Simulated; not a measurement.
# C₂H₈AlN: a spread of methods and bases

Aim: run C₂H₈AlN under a spread of inputs, and see what each costs and gives.

Program: an electronic-structure code, Gaussian basis. Level of theory: the settings change from run to run. These are calculated values, not measurements.

### 1 The relaxed structure

An earlier PBE0-D4 in a triple-zeta def2 set relaxation fixed the geometry.

12 atoms, charge 0, spin multiplicity 1.

Atoms are counted from 1 here; the program's logs count them from 0.

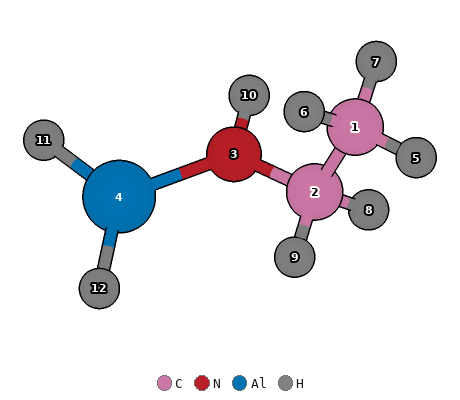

The geometry (carbon pink, nitrogen red, aluminium blue, hydrogen grey); atoms are numbered from 1 in the order of the file.

Coordinates:

```
C    -0.0121    1.7087   -0.1608
C    -0.6384    0.4032    0.2981
N     0.3300   -0.6551    0.5004
Al    0.4691   -2.1981   -0.3514
H    -0.7715    2.4837   -0.2952
H     0.5151    1.5720   -1.1080
H     0.7107    2.0735    0.5749
H    -1.2130    0.5825    1.2172
H    -1.3632    0.0647   -0.4497
H     1.0009   -0.4151    1.2174
H     1.6486   -3.1674    0.0706
H    -0.5995   -2.5080   -1.4795
```

### 2 MP2/aug-cc-pVDZ

This run has density fitting with def2-universal-jkfit, correlated electrons set to all.

in.yaml reads:

```yaml
crystal:
  periodic: [false, false, false]
  atoms:
    - {symbol: C, position_ang: [-0.012109, 1.708684, -0.160785]}
    - {symbol: C, position_ang: [-0.638360, 0.403250, 0.298086]}
    - {symbol: N, position_ang: [0.330026, -0.655095, 0.500403]}
    - {symbol: Al, position_ang: [0.469141, -2.198089, -0.351412]}
    - {symbol: H, position_ang: [-0.771530, 2.483749, -0.295236]}
    - {symbol: H, position_ang: [0.515070, 1.572000, -1.108003]}
    - {symbol: H, position_ang: [0.710740, 2.073480, 0.574854]}
    - {symbol: H, position_ang: [-1.212961, 0.582477, 1.217170]}
    - {symbol: H, position_ang: [-1.363165, 0.064726, -0.449662]}
    - {symbol: H, position_ang: [1.000880, -0.415067, 1.217355]}
    - {symbol: H, position_ang: [1.648630, -3.167432, 0.070624]}
    - {symbol: H, position_ang: [-0.599462, -2.507983, -1.479493]}
basis:
  gaussian: {orbitals: aug-cc-pVDZ, fitting: {mean_field: def2-universal-jkfit}}
hamiltonian: {xc: {name: HF}}
correlation: {method: mp2, electrons: all}
output: {forces: true}
```

Started as:

```bash
$ dft run in.yaml --threads 2 --pin off --events-out ev --progress --plain --max-ram 4352MiB
```

Log, shortened:

```text
Functional definition: HF
  name "HF"
  cite "Fock, Z. Phys. 61, 126 (1930) doi:10.1007/BF01340294"
  parent pbe
[...]
499 factors; integrals over basis functions are off by at most 4.0e-1 eV
[...]
mean field -10252.98734157 eV, -376.7903350784 hartree, gradient 2.8e-6 eV, S^2 0.000000; 0 other end points of the search recorded, 0 dependent functions left out
reference -10252.98734157 eV, -376.7903350784 hartree; 20, 20 occupied and 148, 148 virtual orbitals, 499 factors
second order -15.62953458 eV of doubles, -0.00000000 eV of singles
[...]
Total energy: -10268.61687615 eV, -377.3647098800 hartree
Atom 0 at    -0.012109     1.708684    -0.160785 Å, force     0.066072     0.070271    -0.035823 eV/Å
Atom 1 at    -0.638360     0.403250     0.298086 Å, force    -0.264724     0.127750     0.033732 eV/Å
Atom 2 at     0.330026    -0.655095     0.500403 Å, force     0.056896     0.352852     0.230458 eV/Å
Atom 3 at     0.469141    -2.198089    -0.351412 Å, force     0.092364    -0.806973    -0.423858 eV/Å
Atom 4 at    -0.771530     2.483749    -0.295236 Å, force    -0.211531     0.189076    -0.028718 eV/Å
Atom 5 at     0.515070     1.572000    -1.108003 Å, force     0.125085    -0.057665    -0.237919 eV/Å
Atom 6 at     0.710740     2.073480     0.574854 Å, force     0.175471     0.072716     0.197337 eV/Å
Atom 7 at    -1.212961     0.582477     1.217170 Å, force    -0.105946     0.046869     0.199211 eV/Å
Atom 8 at    -1.363165     0.064726    -0.449662 Å, force    -0.152113    -0.092515    -0.192097 eV/Å
Atom 9 at     1.000880    -0.415067     1.217355 Å, force     0.231186     0.078238     0.260042 eV/Å
Atom 10 at     1.648630    -3.167432     0.070624 Å, force    -0.007213     0.001176    -0.008055 eV/Å
Atom 11 at    -0.599462    -2.507983    -1.479493 Å, force    -0.005545     0.018205     0.005690 eV/Å
Dipole moment:    -0.021102     0.220266     0.115598 e Å
```

It took 2.6 s on 2 threads of Arm Neoverse V1, shared host; peak memory 0.26 GiB.

Largest force 0.916 eV/Å, dipole 1.20 D.

### 3 revPBE0/cc-pVTZ

This run has charge -1, multiplicity 2, restricted open-shell orbitals, D3(BJ) dispersion, high accuracy.

in.yaml: that of step 2 with these lines changed.

```diff
@@ -16,5 +16,7 @@
 basis:
-  gaussian: {orbitals: aug-cc-pVDZ, fitting: {mean_field: def2-universal-jkfit}}
-hamiltonian: {xc: {name: HF}}
-correlation: {method: mp2, electrons: all}
+  gaussian: {orbitals: cc-pVTZ}
+total_charge: -1
+magnetization: {spin_polarized: false, initial_magnetization: 1}
+hamiltonian: {xc: {name: revPBE0}, dispersion: d3bj}
+accuracy: high
 output: {forces: true}
```

Same command.

Log, shortened:

```text
Functional definition: revPBE0
  name "revPBE0"
  cite "Zhang & Yang, Phys. Rev. Lett. 80, 890 (1998) doi:10.1103/PhysRevLett.80.890"
  cite "Adamo & Barone, J. Chem. Phys. 110, 6158 (1999) doi:10.1063/1.478522"
  cite "Perdew, Burke & Ernzerhof, Phys. Rev. Lett. 77, 3865 (1996) doi:10.1103/PhysRevLett.77.3865"
[...]
4270 factors; integrals over basis functions are off by at most 4.5e-9 eV
[...]
mean field -10289.67225170 eV, -378.1384806597 hartree, gradient 6.0e-8 eV, S^2 0.750000; 2 other end points of the search recorded, 0 dependent functions left out
[...]
reference -10289.67225595 eV, -378.1384808159 hartree; 21, 20 occupied and 215, 216 virtual orbitals, 4270 factors
Total energy: -10290.13603168 eV, -378.1555242597 hartree
Atom 0 at    -0.012109     1.708684    -0.160785 Å, force    -0.009380     0.164369    -0.091217 eV/Å
[...]
Atom 2 at     0.330026    -0.655095     0.500403 Å, force    -0.317960     1.847221     0.731543 eV/Å
Atom 3 at     0.469141    -2.198089    -0.351412 Å, force     0.083660    -1.373973    -0.760504 eV/Å
Atom 4 at    -0.771530     2.483749    -0.295236 Å, force    -0.077685     0.167624    -0.025047 eV/Å
Atom 5 at     0.515070     1.572000    -1.108003 Å, force     0.018176    -0.064402     0.014417 eV/Å
Atom 6 at     0.710740     2.073480     0.574854 Å, force     0.031248    -0.005261     0.030292 eV/Å
Atom 7 at    -1.212961     0.582477     1.217170 Å, force    -0.225658     0.170841     0.139827 eV/Å
Atom 8 at    -1.363165     0.064726    -0.449662 Å, force     0.013257    -0.004671    -0.018874 eV/Å
Atom 9 at     1.000880    -0.415067     1.217355 Å, force    -0.104240     0.025987    -0.056672 eV/Å
Atom 10 at     1.648630    -3.167432     0.070624 Å, force     0.299697    -0.187323     0.139768 eV/Å
Atom 11 at    -0.599462    -2.507983    -1.479493 Å, force    -0.273564    -0.017708    -0.260955 eV/Å
Dipole moment:    -0.264510     1.684496     0.465516 e Å
```

It took 55 s on 2 threads of Arm Neoverse V1, shared host; peak memory 1.8 GiB.

Largest force 2.012 eV/Å.

### 4 r2SCANh/aug-cc-pVDZ

This run has D3(BJ) with three-body dispersion.

in.yaml: that of step 3 with these lines changed.

```diff
@@ -16,7 +16,4 @@
 basis:
-  gaussian: {orbitals: cc-pVTZ}
-total_charge: -1
-magnetization: {spin_polarized: false, initial_magnetization: 1}
-hamiltonian: {xc: {name: revPBE0}, dispersion: d3bj}
-accuracy: high
+  gaussian: {orbitals: aug-cc-pVDZ}
+hamiltonian: {xc: {name: r2SCANh}, dispersion: d3bjatm}
 output: {forces: true}
```

The command is unchanged.

Log, shortened:

```text
Functional definition: r2SCANh
  name "r2SCANh"
  cite "Bursch, Neugebauer, Ehlert & Grimme, J. Chem. Phys. 156, 134105 (2022) doi:10.1063/5.0086040"
  cite "Furness, Kaplan, Ning, Perdew & Sun, J. Phys. Chem. Lett. 11, 8208 (2020) doi:10.1021/acs.jpclett.0c02405"
  cite "Furness, Kaplan, Ning, Perdew & Sun, J. Phys. Chem. Lett. 11, 9248 (2020) doi:10.1021/acs.jpclett.0c03077"
  parent r2scan
[...]
1647 factors; integrals over basis functions are off by at most 6.9e-4 eV
[...]
mean field -10288.95190288 eV, -378.1120083287 hartree, gradient 7.2e-5 eV, S^2 0.000000; 0 other end points of the search recorded, 0 dependent functions left out
[...]
reference -10288.95193222 eV, -378.1120094071 hartree; 20, 20 occupied and 148, 148 virtual orbitals, 1647 factors
Total energy: -10289.01427192 eV, -378.1143003485 hartree
[...]
Atom 2 at     0.330026    -0.655095     0.500403 Å, force     0.021548     0.282833     0.194540 eV/Å
Atom 3 at     0.469141    -2.198089    -0.351412 Å, force     0.048539    -0.495631    -0.273746 eV/Å
Atom 4 at    -0.771530     2.483749    -0.295236 Å, force    -0.122177     0.105038    -0.014492 eV/Å
Atom 5 at     0.515070     1.572000    -1.108003 Å, force     0.079667    -0.029436    -0.144082 eV/Å
Atom 6 at     0.710740     2.073480     0.574854 Å, force     0.108869     0.051008     0.115533 eV/Å
Atom 7 at    -1.212961     0.582477     1.217170 Å, force    -0.073725     0.030796     0.140863 eV/Å
Atom 8 at    -1.363165     0.064726    -0.449662 Å, force    -0.093022    -0.061713    -0.115100 eV/Å
Atom 9 at     1.000880    -0.415067     1.217355 Å, force     0.093319     0.058014     0.116106 eV/Å
Atom 10 at     1.648630    -3.167432     0.070624 Å, force     0.032975    -0.020129     0.016173 eV/Å
Atom 11 at    -0.599462    -2.507983    -1.479493 Å, force    -0.037608     0.005266    -0.029320 eV/Å
Dipole moment:    -0.017948     0.230308     0.123273 e Å
```

It took 10 s on 2 threads of Arm Neoverse V1, shared host; peak memory 0.49 GiB.

Largest force 0.568 eV/Å, dipole 1.26 D.

### 5 CAM-B3LYP/6-31++G**

Options: atoms shaken by 0.08 Å.

in.yaml reads:

```yaml
crystal:
  periodic: [false, false, false]
  atoms:
    - {symbol: C, position_ang: [-0.015356, 1.656303, -0.281088]}
    - {symbol: C, position_ang: [-0.507510, 0.468887, 0.286049]}
    - {symbol: N, position_ang: [0.421414, -0.708714, 0.468781]}
    - {symbol: Al, position_ang: [0.550418, -2.094595, -0.372421]}
    - {symbol: H, position_ang: [-0.731480, 2.416736, -0.240357]}
    - {symbol: H, position_ang: [0.512298, 1.665531, -1.007750]}
    - {symbol: H, position_ang: [0.796204, 2.123605, 0.547192]}
    - {symbol: H, position_ang: [-1.148732, 0.515559, 1.313553]}
    - {symbol: H, position_ang: [-1.317117, -0.005279, -0.408808]}
    - {symbol: H, position_ang: [0.848080, -0.411212, 1.329041]}
    - {symbol: H, position_ang: [1.576856, -3.203856, 0.217727]}
    - {symbol: H, position_ang: [-0.599469, -2.604343, -1.481290]}
basis:
  gaussian: {orbitals: "6-31++G**"}
hamiltonian: {xc: {name: CAM-B3LYP}}
```

Launched as before.

Log, shortened:

```text
Functional definition: CAM-B3LYP
  name "CAM-B3LYP"
  cite "Yanai, Tew & Handy, Chem. Phys. Lett. 393, 51 (2004) doi:10.1016/j.cplett.2004.06.011"
  cite "Iikura, Tsuneda, Yanai & Hirao, J. Chem. Phys. 115, 3540 (2001) doi:10.1063/1.1383587"
  cite "Becke, Phys. Rev. A 38, 3098 (1988) doi:10.1103/PhysRevA.38.3098"
  cite "Lee, Yang & Parr, Phys. Rev. B 37, 785 (1988) doi:10.1103/PhysRevB.37.785"
  cite "Vosko, Wilk & Nusair, Can. J. Phys. 58, 1200 (1980) doi:10.1139/p80-159"
[...]
  # Exact exchange under (alpha + beta erf(omega r))/r, Becke's under what is left of 1/r.
[...]
1324 factors; their error is unknown
398 factors; integrals over basis functions are off by at most 2.9e-5 eV
[...]
mean field -10287.20302644 eV, -378.0477383049 hartree, gradient 1.4e-5 eV, S^2 0.000000; 0 other end points of the search recorded, 0 dependent functions left out
reference -10287.20320646 eV, -378.0477449205 hartree; 20, 20 occupied and 108, 108 virtual orbitals, 1324 factors
Total energy: -10287.20320646 eV, -378.0477449205 hartree
```

Wall time 3.1 s (2 threads of Arm Neoverse V1, shared host); peak memory 0.25 GiB.

[end of part 1 of 2]
